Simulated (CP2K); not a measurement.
# HF/STO-3G run of C4H6 (cyclobutene)

Aim: the vertical singlet–triplet gap of C4H6 (cyclobutene) at HF/STO-3G, from 2 runs. 

Program for the calculation: CP2K 2026.2.

**Measured values to compare with.**

From NIST CCCBDB, for the gas: dipole moment 0.13 D.

How close the calculation comes is told at the end.

## Step 1: The system as given

The species is C4H6 (10 atoms), typed as a singlet with charge 0. As SMILES, `C1=CCC1`. The shape is that of a PBE0-D4/def2-TZVP optimisation.

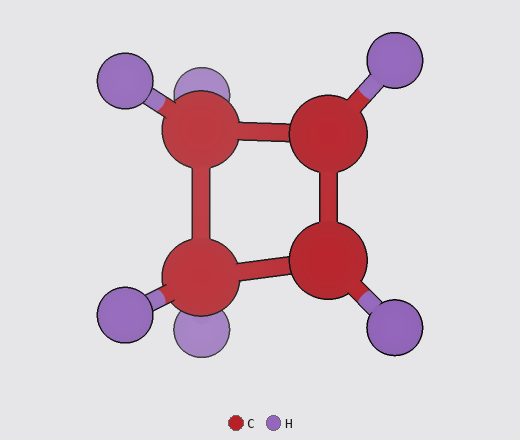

The structure, seen from a chosen angle (carbon red, hydrogen purple).

## Step 2: The energy at HF/STO-3G

Contents of run.inp:

```
&FORCE_EVAL
   METHOD QUICKSTEP
   &DFT
      BASIS_SET_FILE_NAME ./sto_3g.basis
      POTENTIAL_FILE_NAME POTENTIAL
      CHARGE 0
      MULTIPLICITY 1
      ! Quickstep
      &QS
         METHOD GAPW
         EPS_DEFAULT 1.0E-10
      &END QS
      ! real-space grids
      &MGRID
         CUTOFF 280
         REL_CUTOFF 50
         NGRIDS 4
      &END MGRID
      ! no periodic images
      &POISSON
         PERIODIC NONE
         POISSON_SOLVER MULTIPOLE
      &END POISSON
      &SCF
         SCF_GUESS ATOMIC
         EPS_SCF 1.0E-07
         MAX_SCF 150
         ADDED_MOS 3
         &DIAGONALIZATION
            ALGORITHM STANDARD
         &END DIAGONALIZATION
         &MIXING
            METHOD DIRECT_P_MIXING
            ALPHA 0.4
         &END MIXING
      &END SCF
      ! exchange and correlation
      &XC
         &XC_FUNCTIONAL NONE
         &END XC_FUNCTIONAL
         &HF
            FRACTION 1
            &SCREENING
               EPS_SCHWARZ 1.0E-10
               SCREEN_ON_INITIAL_P F
            &END SCREENING
            &INTERACTION_POTENTIAL
               POTENTIAL_TYPE COULOMB
            &END INTERACTION_POTENTIAL
            &MEMORY
               MAX_MEMORY 1050
            &END MEMORY
         &END HF
      &END XC
      ! extra output
      &PRINT
         &MOMENTS
            PERIODIC F
            REFERENCE COM
            MAX_MOMENT 1
         &END MOMENTS
         &MO ON
            ENERGIES T
            OCCUPATION_NUMBERS T
            NDIGITS 6
            &EACH
               QS_SCF 0
            &END EACH
            ADD_LAST NUMERIC
         &END MO
         &LOWDIN ON
         &END LOWDIN
         &HIRSHFELD OFF
         &END HIRSHFELD
      &END PRINT
   &END DFT
   ! atoms, cell and kinds
   &SUBSYS
      &CELL
         ABC [angstrom] 10.9 10.8 9.7
         PERIODIC NONE
      &END CELL
      &COORD
         C      5.320100     6.329800     4.386950
         C      4.555100     5.441100     5.022950
         C      5.665800     4.435100     5.188450
         C      6.559400     5.473300     4.445450
         H      5.133700     7.314100     3.972450
         H      3.512600     5.430800     5.320350
         H      5.531300     3.485900     4.662650
         H      5.967600     4.223400     6.217950
         H      7.387400     5.872900     5.037350
         H      6.951100     5.135300     3.482050
      &END COORD
      &KIND C
         BASIS_SET STO-3G
         POTENTIAL ALL
         LEBEDEV_GRID 194
         RADIAL_GRID 100
      &END KIND
      &KIND H
         BASIS_SET STO-3G
         POTENTIAL ALL
         LEBEDEV_GRID 194
         RADIAL_GRID 100
      &END KIND
   &END SUBSYS
&END FORCE_EVAL
&GLOBAL
   PROJECT_NAME run
   RUN_TYPE ENERGY
   PRINT_LEVEL MEDIUM
&END GLOBAL
```

Launch:

```console
OMP_NUM_THREADS=1 cp2k.psmp -i run.inp -o run.out
```

The program printed:

```text
CP2K| version string:                                       CP2K version 2026.2
 CP2K| Input file name                                                   run.inp

 GLOBAL| Basis set file name                                      ./sto_3g.basis
 GLOBAL| Potential file name                                           POTENTIAL
 GLOBAL| Coordinate file name                                      __STD_INPUT__
 GLOBAL| Method name                                                        CP2K
 GLOBAL| Project name                                                        run
 GLOBAL| Run type                                                         ENERGY
 GLOBAL| FFT library                                                       FFTW3
 GLOBAL| Diagonalization library                                       ScaLAPACK
 GLOBAL| Global print level                                               MEDIUM
 GLOBAL| Total number of message passing processes                             1
 GLOBAL| Number of threads for this process                                    1
 GLOBAL| CPU model name                                                  UNKNOWN

[... 208 lines left out ...]
  Decoupling Energy:                                              -0.0000000082
[... 6 lines left out ...]
  Decoupling Energy:                                               0.0000000992
[... 5 lines left out ...]
  Decoupling Energy:                                               0.0000001344
[... 5 lines left out ...]
  Decoupling Energy:                                               0.0000002164
[... 5 lines left out ...]
  Decoupling Energy:                                               0.0000002177
[... 15 lines left out ...]
  Core Hamiltonian energy:                                    -24.40813611822343
[... 2 lines left out ...]
  Hartree-Fock Exchange energy:                               -22.91466731747792
[... 46 lines left out ...]
  Dipole moment [Debye]
[... 39 lines left out ...]
 -------------------------------------------------------------------------------
```

It took 5.4 s on 1 thread of Arm Neoverse V1, shared host; peak memory 0.61 GiB.

## Step 3: The triplet at the same level

Contents of molecule.xyz:

```xyz
10

C     -0.330000     1.010500    -0.386400
C     -1.095000     0.121800     0.249600
C      0.015700    -0.884200     0.415100
C      0.909300     0.154000    -0.327900
H     -0.516400     1.994800    -0.800900
H     -2.137500     0.111500     0.547000
H     -0.118800    -1.833400    -0.110700
H      0.317500    -1.095900     1.444600
H      1.737300     0.553600     0.264000
H      1.301000    -0.184000    -1.291300
```

Contents of gas.inp:

```
&GLOBAL
   PROJECT_NAME gas
   RUN_TYPE ENERGY
   PRINT_LEVEL MEDIUM
&END

&FORCE_EVAL
   METHOD Quickstep
   &DFT
      BASIS_SET_FILE_NAME ./sto_3g.basis
      POTENTIAL_FILE_NAME POTENTIAL
      CHARGE 0
      MULTIPLICITY 3
      UKS T
      # Quickstep
      &QS
         METHOD GAPW
         EPS_DEFAULT 1.0E-10
      &END
      # plane-wave cutoff in Ry
      &MGRID
         CUTOFF 280
         REL_CUTOFF 50
         NGRIDS 4
      &END
      # cluster boundary conditions
      &POISSON
         PERIODIC NONE
         POISSON_SOLVER MULTIPOLE
      &END
      &SCF
         SCF_GUESS ATOMIC
         EPS_SCF 1.0E-06
         MAX_SCF 40
         &OT ON
            MINIMIZER DIIS
            PRECONDITIONER FULL_ALL
         &END
         &OUTER_SCF
            EPS_SCF 1.0E-06
            MAX_SCF 8
         &END
      &END
      &XC
         &XC_FUNCTIONAL NONE
         &END
         # exact exchange
         &HF
            FRACTION 1
            &SCREENING
               EPS_SCHWARZ 1.0E-10
               SCREEN_ON_INITIAL_P F
            &END
            &INTERACTION_POTENTIAL
               POTENTIAL_TYPE COULOMB
            &END
            &MEMORY
               MAX_MEMORY 1050
            &END
         &END
      &END
      &PRINT
         &MOMENTS
            PERIODIC F
            REFERENCE COM
            MAX_MOMENT 1
         &END
         &MO_CUBES
            NLUMO 1
            NHOMO -1
            WRITE_CUBE F
         &END
         &LOWDIN ON
         &END
         &HIRSHFELD OFF
         &END
      &END
   &END
   &SUBSYS
      # box in angstrom
      &CELL
         ABC [angstrom] 10.9 10.8 9.7
         PERIODIC NONE
      &END
      &TOPOLOGY
         COORD_FILE_NAME molecule.xyz
         COORD_FILE_FORMAT XYZ
         &CENTER_COORDINATES
         &END
      &END
      &KIND C
         BASIS_SET STO-3G
         POTENTIAL ALL
         LEBEDEV_GRID 194
         RADIAL_GRID 100
      &END
      &KIND H
         BASIS_SET STO-3G
         POTENTIAL ALL
         LEBEDEV_GRID 194
         RADIAL_GRID 100
      &END
   &END
&END
```

Launch:

```console
OMP_NUM_THREADS=1 cp2k.psmp -i gas.inp -o gas.out
```

The program printed:

```text
CP2K| version string:                                       CP2K version 2026.2
 CP2K| Input file name                                                   gas.inp

 GLOBAL| Basis set file name                                      ./sto_3g.basis
 GLOBAL| Potential file name                                           POTENTIAL
 GLOBAL| Coordinate file name                                       molecule.xyz
 GLOBAL| Method name                                                        CP2K
 GLOBAL| Project name                                                        gas
 GLOBAL| Run type                                                         ENERGY
 GLOBAL| FFT library                                                       FFTW3
 GLOBAL| Diagonalization library                                       ScaLAPACK
 GLOBAL| Global print level                                               MEDIUM
 GLOBAL| Total number of message passing processes                             1
 GLOBAL| Number of threads for this process                                    1
 GLOBAL| CPU model name                                                  UNKNOWN

[... 239 lines left out ...]
                                     Kinetic Energy ::           37.924556998446
[... 32 lines left out ...]
                                   Potential Energy ::           -1.148266772646
[... 60 lines left out ...]
  Decoupling Energy:                                               0.0000247437
[... 17 lines left out ...]
  Decoupling Energy:                                               0.0000782988
[... 17 lines left out ...]
  Decoupling Energy:                                               0.0000054149
[... 17 lines left out ...]
  Decoupling Energy:                                               0.0000001306
[... 29 lines left out ...]
  Core Hamiltonian energy:                                    -23.94562030224658
[... 28 lines left out ...]
  Decoupling Energy:                                               0.0000002640
[... 26 lines left out ...]
  Hartree energy:                                              52.31476823855510
[... 71 lines left out ...]
 OT| Eigensolver reached convergence in 15 iterations
[... 42 lines left out ...]
 -------------------------------------------------------------------------------
```

Run time: 25 s. Hardware: 1 thread of Arm Neoverse V1, shared host; peak memory 0.65 GiB.

## Step 4: What came out

Level: HF/STO-3G.

| quantity | value |
| --- | --- |
| singlet: total energy | -153.04087 Eh |
| singlet: dipole moment | 0.05 D |
| singlet: HOMO energy | -8.07 eV |
| singlet: LUMO energy | 8.67 eV |
| singlet: HOMO–LUMO gap | 16.74 eV |
| triplet: total energy | -152.91545 Eh |
| triplet: dipole moment | 0.08 D |
| triplet: HOMO energy (highest over α and β) | -4.83 eV |
| triplet: LUMO energy (lowest over α and β) | 5.13 eV |
| triplet: ⟨S²⟩ | 2.025 |
| vertical energy of the triplet above the singlet | 3.413 eV |

At this shape the triplet lies 3.41 eV (79 kcal/mol) above the singlet. At HF/STO-3G: The measured dipole moment is 0.13 D (NIST CCCBDB); the computed value is 0.08 D (65 %) too low.
